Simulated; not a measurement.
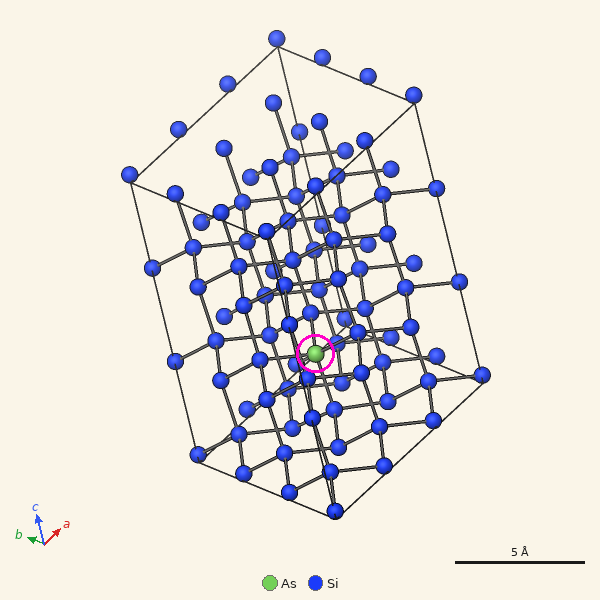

Figure: ball-and-stick view slightly off an axis. The frame is the supercell; atoms at its boundary are shown with their periodic copies. The host is Si, in a cell of 54 sites, and the cell is neutral. A ring marks the defect's site.

Name the defect and give its surroundings.

Answer. Arsenic on a silicon site (a substitutional impurity). It is bonded to four Si in a tetrahedral arrangement at about 2.4 Å.

Level of theory and settings: DFT PBE, scalar-relativistic, plane waves, PAW, an energy cutoff of 420 eV, k-point mesh 2×2×2, Gaussian smearing of 0.01 eV, collinear spins.

Is the defect magnetic?

Answer. No net moment in this solution; with an odd number of electrons that comes from partly filled bands.

The atoms were relaxed in the host's cell with DFT PBE, scalar-relativistic, plane waves, PAW.

Cost: the PBE relaxation behind this (54 atoms in its input) took 6.2 min of wall time on 8 threads of AMD EPYC (Zen 3), with a peak memory of 8.4 GiB. The machine was shared with other jobs. The program was a development build.
